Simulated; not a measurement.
**BiBrO: density, localisation and related maps**

The calculation's input:

```
crystal:
  lattice:
    - [3.6885, 0.0, 0.0]
    - [0.0, 3.6885, 0.0]
    - [0.0, 0.0, 7.8867516861]
  atoms:
    - { symbol: Bi, position: [0.0, 0.5, 0.157557902] }
    - { symbol: Bi, position: [0.5, 0.0, 0.842442098] }
    - { symbol: Br, position: [0.0, 0.5, 0.6517216503] }
    - { symbol: Br, position: [0.5, 0.0, 0.3482783497] }
    - { symbol: O, position: [0.0, 0.0, 0.0] }
    - { symbol: O, position: [0.5, 0.5, 0.0] }
basis:
  ecutwfc: 520.0
kpoints:
  mp_grid: { grid: [8, 8, 4] }
hamiltonian:
  xc: lda
  pseudopotentials: { kind: paw }
scf:
  occupations: { method: gaussian, width: 0.05 }
output:
  forces: true
  stress: true
  eigenvalues: true
  write_density: true
  write_potential: true
  elf: true
  volumetric_format: npy
```

Command:

```sh
dft run input.yaml --threads 2 --pin off --max-ram 4096MiB --backend cpu --events-out ev --progress --plain --runs-dir out
```

Below, planes, directions and counts refer to the conventional cell (a = 3.69 Å, b = 3.69 Å, c = 7.89 Å, α = 90.00°, β = 90.00°, γ = 90.00°).

Space group P4/nmm; not relaxed (largest force 1.1 eV/Å); computed pressure about 14 GPa in this cell.

Method: DFT LDA, scalar-relativistic, plane waves, PAW.

In a PAW calculation such maps are meaningful between the atoms, not at the nuclei.

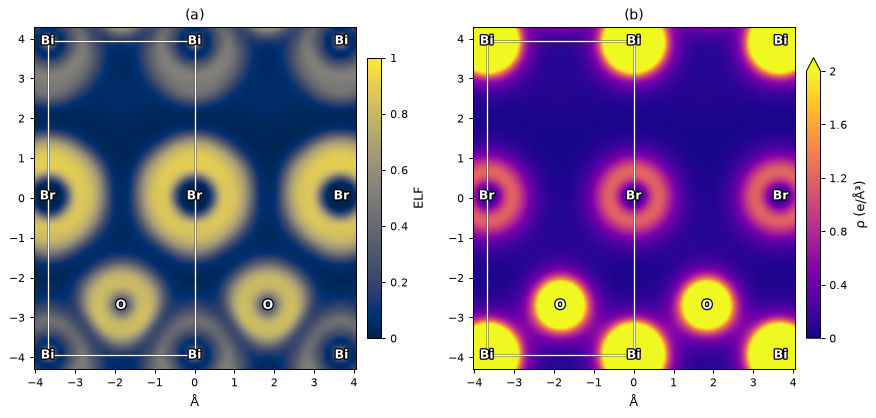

Figure 1. (a) electron localisation function; (b) valence electron density on the (010) plane of the conventional cell.

Read the bonding off the picture.

Answer. Atoms in the plane: Bi, Br and O.
Bi–O (2.22 Å): ρ at the midpoint is about 0.58 e/Å³; the ELF peaks at about 0.85 in the valence shell of O, 0.6 Å from its nucleus, and drops to about 0.25 between the two atoms: no shared electron pair shows on this line.
Between the atoms the lowest density in this plane is 0.03 e/Å³.
The features right at Bi lie inside the PAW spheres, where the map follows smoothed inner orbitals and isn't to be read closely.

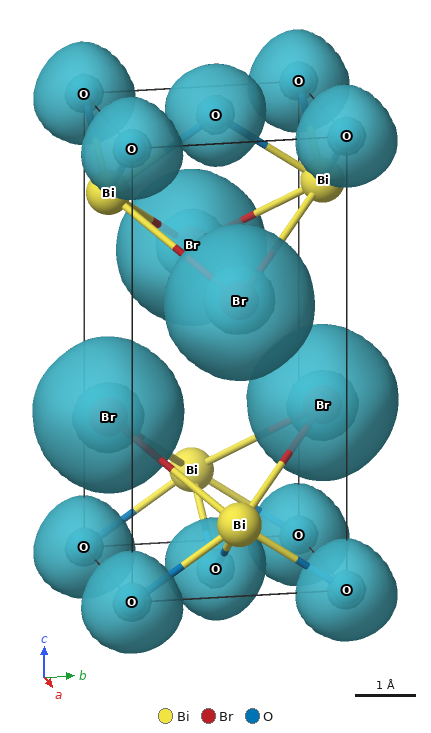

Figure 2. Isosurface of the ELF at 0.65 (cyan), seen slightly off an axis. Core shells and regions of very low density are left out. Sticks mark near contacts.

Identify the bonds, lone pairs and shells in this picture.

Answer. The ELF exceeds this value in two regions wrapped around Br (the valence shell of each) and two regions wrapped around O (the valence shell of each), counted in one cell of 6 atoms. Any copies at cell faces, edges or corners count once.


 Bi–Br (3.01 Å): the ELF is about 0.25 at the midpoint.

Does the calculation make it a metal, or give it a gap?

Answer. It is gapped, with a Kohn–Sham gap of 2.2 eV on the k-point mesh, an upper bound to the gap of this method.

Timing: the LDA single point behind this (6 atoms in its input) took 19 s of wall time on 2 threads of Arm Neoverse N1, with a peak memory of 0.48 GiB. The host was shared, and the program was a development build.
